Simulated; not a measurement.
**C₂H₄OSn: a short trajectory**

What does C₂H₄OSn do in its first 15 fs at constant energy, with the temperature set to 500 K?

The runs use an electronic-structure code, Gaussian basis; r2SCAN/def2-SVP.

### 1 The relaxed structure

An earlier PBE0-D4/def2-TZVP relaxation fixed the geometry. Sn takes the def2 core potential; no spin-orbit term is included.

SMILES `[SnH3][C]1=CO1`, 8 atoms, charge 0, spin multiplicity 1.

Atoms are counted from 1 here; the program's logs count them from 0.

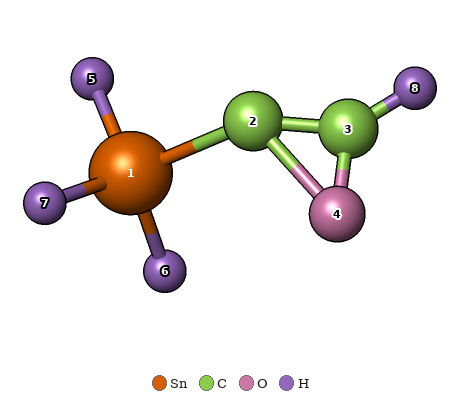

The geometry (tin orange, carbon green, oxygen pink, hydrogen purple); atoms are numbered from 1 in the order of the file.

### 2 Dynamics

File in.yaml:

```yaml
crystal:
  periodic: [false, false, false]
  atoms:
    - {symbol: Sn, position_ang: [-0.372550, 1.212864, -0.526741]}
    - {symbol: C, position_ang: [0.391526, -0.726756, -0.272402]}
    - {symbol: C, position_ang: [0.432877, -1.744131, 0.557840]}
    - {symbol: O, position_ang: [1.212991, -1.053745, 1.329159]}
    - {symbol: H, position_ang: [-1.574383, 1.079045, -1.726589]}
    - {symbol: H, position_ang: [-1.006743, 1.739545, 0.963594]}
    - {symbol: H, position_ang: [0.898973, 2.211390, -1.049916]}
    - {symbol: H, position_ang: [0.109509, -2.775411, 0.669155]}
basis:
  gaussian: {orbitals: def2-SVP}
hamiltonian: {xc: {name: r2SCAN}}
md: {timestep: 0.5 fs, n_steps: 30, ensemble: nve, temperature: 500, initial_velocities: maxwell_boltzmann, seed: 888}
```

Run with:

```
$ dft run in.yaml --threads 2 --pin off --events-out ev --progress --plain --max-ram 4352MiB
```

What it wrote:

```text
Functional definition: r2SCAN
  name "r2SCAN"
  cite "Furness, Kaplan, Ning, Perdew & Sun, J. Phys. Chem. Lett. 11, 8208 (2020) doi:10.1021/acs.jpclett.0c02405"
  cite "Furness, Kaplan, Ning, Perdew & Sun, J. Phys. Chem. Lett. 11, 9248 (2020) doi:10.1021/acs.jpclett.0c03077"
  parent r2scan
  parameter k0 = 0.174
  parameter k1 = 0.065
  parameter a1 = 4.9479
  exchange = r2scan_x(k0 = k0, k1 = k1, a1 = a1)
  correlation = r2scan_c
982 factors; their error is unknown
mean field evaluation 1: about -10005.6459 eV, gradient 3.9e1 eV
mean field evaluation 2: about -9983.6297 eV, gradient 1.0e2 eV
mean field evaluation 4: about -10009.1330 eV, gradient 8.5e0 eV
mean field evaluation 8: about -10009.3218 eV, gradient 9.9e-2 eV
mean field evaluation 16: about -10009.2973 eV, gradient 9.1e-6 eV
mean field -10009.29734489 eV, -367.8348928793 hartree, gradient 9.3e-6 eV, S^2 0.000000; 0 other end points of the search recorded, 0 dependent functions left out
the calculation of the forces begins
reference -10009.29735597 eV, -367.8348932865 hartree; 23, 23 occupied and 65, 65 virtual orbitals, 982 factors
md step     0: t =     0.00 fs  T =   500.0 K  F+E_penalty+E_count = -10009.29734489 eV  E_kin = 0.387780 eV  conserved = -10008.90956489 eV  (28 SCF iters)
these checks for a lower state are left out or cut short: starts, cluster_reference, orbital_swaps, neighbouring_geometries, increment
982 factors; their error is unknown
mean field -10009.28412258 eV, -367.8344069685 hartree, gradient 1.3e-5 eV, S^2 0.000000; 0 other end points of the search recorded, 0 dependent functions left out
the calculation of the forces begins
reference -10009.28413366 eV, -367.8344073754 hartree; 23, 23 occupied and 65, 65 virtual orbitals, 982 factors
md step     1: t =     0.50 fs  T =   483.2 K  F+E_penalty+E_count = -10009.28412258 eV  E_kin = 0.374742 eV  conserved = -10008.90938077 eV  (32 SCF iters)
these checks for a lower state are left out or cut short: starts, cluster_reference, orbital_swaps, neighbouring_geometries, increment
982 factors; their error is unknown
mean field -10009.26201990 eV, -367.8335947098 hartree, gradient 1.3e-5 eV, S^2 0.000000; 0 other end points of the search recorded, 0 dependent functions left out
the calculation of the forces begins
reference -10009.26203097 eV, -367.8335951166 hartree; 23, 23 occupied and 65, 65 virtual orbitals, 982 factors
md step     2: t =     1.00 fs  T =   455.0 K  F+E_penalty+E_count = -10009.26201990 eV  E_kin = 0.352887 eV  conserved = -10008.90913265 eV  (31 SCF iters)
[... from here on, the SCF cycles and remarks between the steps are left out ...]
md step     3: t =     1.50 fs  T =   420.2 K  F+E_penalty+E_count = -10009.23481734 eV  E_kin = 0.325921 eV  conserved = -10008.90889615 eV  (32 SCF iters)
md step     4: t =     2.00 fs  T =   383.5 K  F+E_penalty+E_count = -10009.20614589 eV  E_kin = 0.297413 eV  conserved = -10008.90873326 eV  (32 SCF iters)
md step     5: t =     2.50 fs  T =   348.0 K  F+E_penalty+E_count = -10009.17854669 eV  E_kin = 0.269884 eV  conserved = -10008.90866264 eV  (32 SCF iters)
md step     6: t =     3.00 fs  T =   315.3 K  F+E_penalty+E_count = -10009.15317122 eV  E_kin = 0.244514 eV  conserved = -10008.90865767 eV  (32 SCF iters)
md step     7: t =     3.50 fs  T =   285.6 K  F+E_penalty+E_count = -10009.13015510 eV  E_kin = 0.221483 eV  conserved = -10008.90867184 eV  (32 SCF iters)
md step     8: t =     4.00 fs  T =   258.7 K  F+E_penalty+E_count = -10009.10930366 eV  E_kin = 0.200634 eV  conserved = -10008.90866992 eV  (32 SCF iters)
md step     9: t =     4.50 fs  T =   234.7 K  F+E_penalty+E_count = -10009.09063819 eV  E_kin = 0.181997 eV  conserved = -10008.90864126 eV  (32 SCF iters)
md step    10: t =     5.00 fs  T =   214.0 K  F+E_penalty+E_count = -10009.07457585 eV  E_kin = 0.165979 eV  conserved = -10008.90859657 eV  (32 SCF iters)
md step    11: t =     5.50 fs  T =   197.6 K  F+E_penalty+E_count = -10009.06178299 eV  E_kin = 0.153228 eV  conserved = -10008.90855496 eV  (32 SCF iters)
md step    12: t =     6.00 fs  T =   186.1 K  F+E_penalty+E_count = -10009.05288533 eV  E_kin = 0.144352 eV  conserved = -10008.90853317 eV  (32 SCF iters)
md step    13: t =     6.50 fs  T =   180.1 K  F+E_penalty+E_count = -10009.04820124 eV  E_kin = 0.139661 eV  conserved = -10008.90854062 eV  (32 SCF iters)
md step    14: t =     7.00 fs  T =   179.2 K  F+E_penalty+E_count = -10009.04758380 eV  E_kin = 0.139005 eV  conserved = -10008.90857886 eV  (32 SCF iters)
md step    15: t =     7.50 fs  T =   182.8 K  F+E_penalty+E_count = -10009.05038869 eV  E_kin = 0.141746 eV  conserved = -10008.90864273 eV  (32 SCF iters)
md step    16: t =     8.00 fs  T =   189.3 K  F+E_penalty+E_count = -10009.05555728 eV  E_kin = 0.146836 eV  conserved = -10008.90872088 eV  (32 SCF iters)
md step    17: t =     8.50 fs  T =   197.3 K  F+E_penalty+E_count = -10009.06180494 eV  E_kin = 0.153009 eV  conserved = -10008.90879608 eV  (29 SCF iters)
md step    18: t =     9.00 fs  T =   205.1 K  F+E_penalty+E_count = -10009.06790368 eV  E_kin = 0.159057 eV  conserved = -10008.90884693 eV  (32 SCF iters)
md step    19: t =     9.50 fs  T =   211.7 K  F+E_penalty+E_count = -10009.07302420 eV  E_kin = 0.164171 eV  conserved = -10008.90885310 eV  (32 SCF iters)
md step    20: t =    10.00 fs  T =   216.9 K  F+E_penalty+E_count = -10009.07704915 eV  E_kin = 0.168244 eV  conserved = -10008.90880480 eV  (32 SCF iters)
md step    21: t =    10.50 fs  T =   221.8 K  F+E_penalty+E_count = -10009.08071156 eV  E_kin = 0.171998 eV  conserved = -10008.90871309 eV  (32 SCF iters)
md step    22: t =    11.00 fs  T =   228.0 K  F+E_penalty+E_count = -10009.08540731 eV  E_kin = 0.176794 eV  conserved = -10008.90861380 eV  (32 SCF iters)
md step    23: t =    11.50 fs  T =   237.4 K  F+E_penalty+E_count = -10009.09263803 eV  E_kin = 0.184080 eV  conserved = -10008.90855771 eV  (32 SCF iters)
md step    24: t =    12.00 fs  T =   251.0 K  F+E_penalty+E_count = -10009.10325032 eV  E_kin = 0.194665 eV  conserved = -10008.90858525 eV  (32 SCF iters)
md step    25: t =    12.50 fs  T =   268.4 K  F+E_penalty+E_count = -10009.11683397 eV  E_kin = 0.208130 eV  conserved = -10008.90870381 eV  (32 SCF iters)
md step    26: t =    13.00 fs  T =   287.2 K  F+E_penalty+E_count = -10009.13162090 eV  E_kin = 0.222740 eV  conserved = -10008.90888043 eV  (32 SCF iters)
md step    27: t =    13.50 fs  T =   304.2 K  F+E_penalty+E_count = -10009.14497728 eV  E_kin = 0.235918 eV  conserved = -10008.90905933 eV  (32 SCF iters)
md step    28: t =    14.00 fs  T =   316.0 K  F+E_penalty+E_count = -10009.15424512 eV  E_kin = 0.245057 eV  conserved = -10008.90918858 eV  (32 SCF iters)
md step    29: t =    14.50 fs  T =   320.2 K  F+E_penalty+E_count = -10009.15753594 eV  E_kin = 0.248297 eV  conserved = -10008.90923890 eV  (32 SCF iters)
these checks for a lower state are left out or cut short: starts, cluster_reference, orbital_swaps, neighbouring_geometries, increment
982 factors; their error is unknown
mean field -10009.15418049 eV, -367.8296316848 hartree, gradient 1.4e-5 eV, S^2 0.000000; 0 other end points of the search recorded, 0 dependent functions left out
the calculation of the forces begins
reference -10009.15419160 eV, -367.8296320928 hartree; 23, 23 occupied and 65, 65 virtual orbitals, 982 factors
982 factors; their error is unknown
mean field evaluation 256: about -10009.1789 eV, gradient 4.8e-1 eV
mean field -10009.15418049 eV, -367.8296316848 hartree, gradient 1.5e-5 eV, S^2 0.000000; 1 other end points of the search recorded, 0 dependent functions left out
the calculation of the forces begins
reference -10009.15419160 eV, -367.8296320928 hartree; 23, 23 occupied and 65, 65 virtual orbitals, 982 factors
md step    30: t =    15.00 fs  T =   315.9 K  F+E_penalty+E_count = -10009.15418049 eV  E_kin = 0.244971 eV  conserved = -10008.90920969 eV  (29 SCF iters)
Total energy: -10009.15419160 eV, -367.8296320928 hartree
Atom 0 at    -0.380512     1.218009    -0.534365 Å, force    -0.076947     0.668762     0.243073 eV/Å
Atom 1 at     0.428308    -0.681522    -0.214652 Å, force    -0.402418    -0.773157    -0.384288 eV/Å
Atom 2 at     0.446010    -1.761013     0.568141 Å, force    -0.519029    -0.443031    -1.338544 eV/Å
Atom 3 at     1.228312    -1.114335     1.350575 Å, force     0.561194     0.169889     1.113170 eV/Å
Atom 4 at    -1.613873     1.273801    -1.754230 Å, force     0.152778    -0.256353     0.316079 eV/Å
Atom 5 at    -0.938086     1.781605     1.036429 Å, force     0.193917    -0.049057    -0.585362 eV/Å
Atom 6 at     0.963764     2.044002    -1.210403 Å, force    -0.127236     0.200060     0.197658 eV/Å
Atom 7 at     0.115293    -2.826886     0.531479 Å, force     0.217742     0.482887     0.438213 eV/Å
Dipole moment:    -0.437630    -0.089398    -0.177436 e Å
```

Wall time 68 s (2 threads of Arm Neoverse V2, shared host).

### 3 Frames and traces

Every 2 steps, with energies from the start:

```csv
time (fs),T (K),potential (meV),conserved (meV),Sn1–H6 (Å)
0.0,500,0.0,0.00,1.703
1.0,455,35.3,0.43,1.678
2.0,383,91.2,0.83,1.657
3.0,315,144.2,0.91,1.644
4.0,259,188.0,0.89,1.641
5.0,214,222.8,0.97,1.647
6.0,186,244.5,1.03,1.663
7.0,179,249.8,0.99,1.685
8.0,189,241.8,0.84,1.711
9.0,205,229.4,0.72,1.736
10.0,217,220.3,0.76,1.757
11.0,228,211.9,0.95,1.773
12.0,251,194.1,0.98,1.782
13.0,287,165.7,0.68,1.782
14.0,316,143.1,0.38,1.774
15.0,316,143.2,0.36,1.760
```

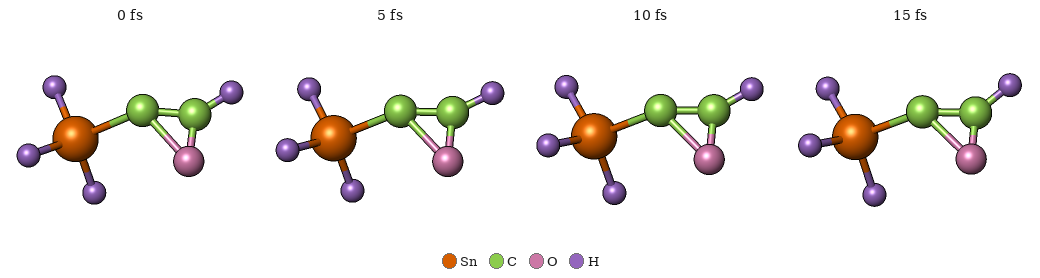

Four frames; sticks are those of the first frame.

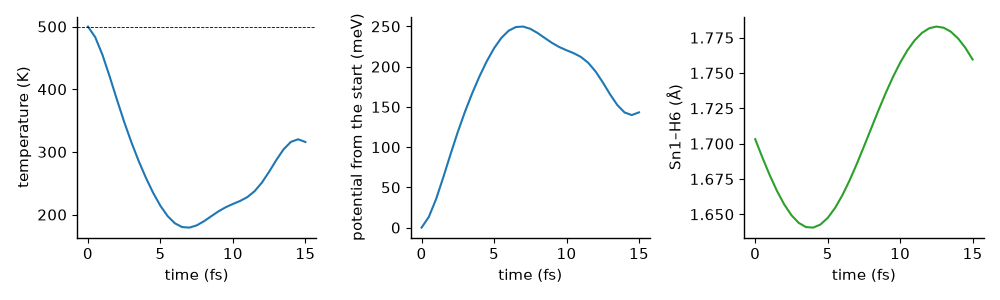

Temperature (the set value dashed), potential energy and the bond that swings most.

Positions (Å) and forces (eV/Å) at 15.0 fs:

```xyz
8

Sn   -0.381    1.218   -0.534   -0.077    0.669    0.243
C     0.428   -0.682   -0.215   -0.402   -0.773   -0.384
C     0.446   -1.761    0.568   -0.519   -0.443   -1.339
O     1.228   -1.114    1.351    0.561    0.170    1.113
H    -1.614    1.274   -1.754    0.153   -0.256    0.316
H    -0.938    1.782    1.036    0.194   -0.049   -0.585
H     0.964    2.044   -1.210   -0.127    0.200    0.198
H     0.115   -2.827    0.531    0.218    0.483    0.438
```

### 4 What came out

```
                              quantity                          value
                                length             30 steps of 0.5 fs
     temperature, first and last frame                     500, 316 K
              temperature, second half  mean 247 K, from 183 to 320 K
                swing of the potential                        250 meV
largest change of the conserved energy                       1.03 meV
                       range of Sn1–H6               1.641 to 1.783 Å
```

From 500 K at the start the temperature swings between 179 and 500 K: with 8 atoms it has no steady value yet; starting near a minimum, about half of the kinetic energy flows into the potential. The conserved energy moves by 1.03 meV, 0.4 % of the potential's swing, so the step is short enough for this stretch. Sn1–H6 swings most, by 0.14 Å; no bond breaks. A run of 15 fs gives no averages.
